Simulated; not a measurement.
# Neighbours in In₂Pt₂O₇, shell by shell

In₂Pt₂O₇ in the cubic space group Fd3̄m; a = 9.993 Å. Cell and atoms were relaxed with r²SCAN.

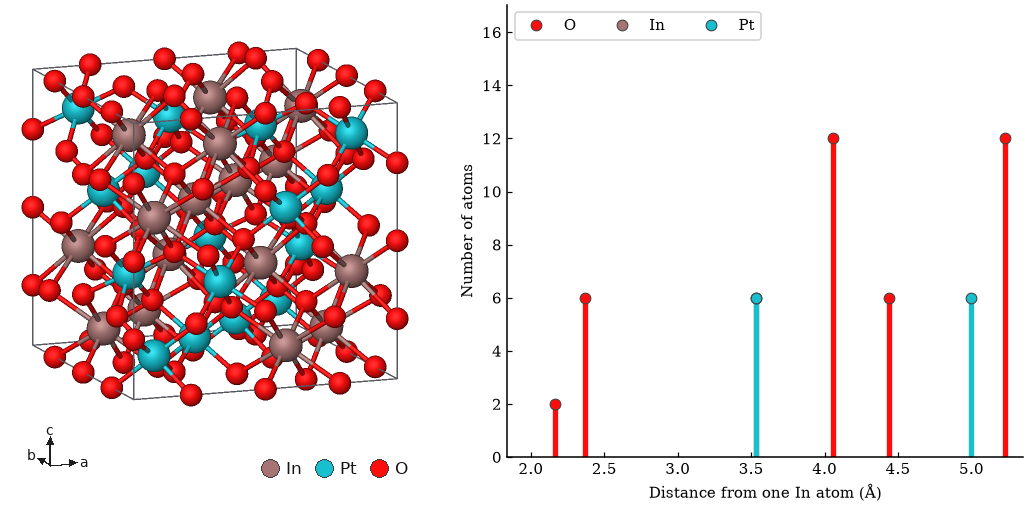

Counting outward from one In, the atoms come in shells: 2 O at 2.16 Å, 6 O at 2.37 Å, 6 In at 3.53 Å and 6 Pt at 3.53 Å. These are the distances at which a pair distribution function of the crystal peaks. The nearest other In atoms lie 3.53 Å away, 1.63 times as far as the first shell.

| distance (Å) | element | atoms |
| --- | --- | --- |
| 2.164 | O | 2 |
| 2.365 | O | 6 |
| 3.533 | In | 6 |
| 3.533 | Pt | 6 |
| 4.057 | O | 12 |
| 4.438 | O | 6 |
| 4.996 | Pt | 6 |
| 5.227 | O | 12 |

Whether In₂Pt₂O₇ takes this structure at room conditions isn't tested here.

Measured cost: 16 s on 4 threads of AMD EPYC 9R45 (Zen 5), shared host (cell relaxation, r2SCAN, In2Pt2O7, 22 atoms, k-mesh 5×5×5, cutoff 500 eV).
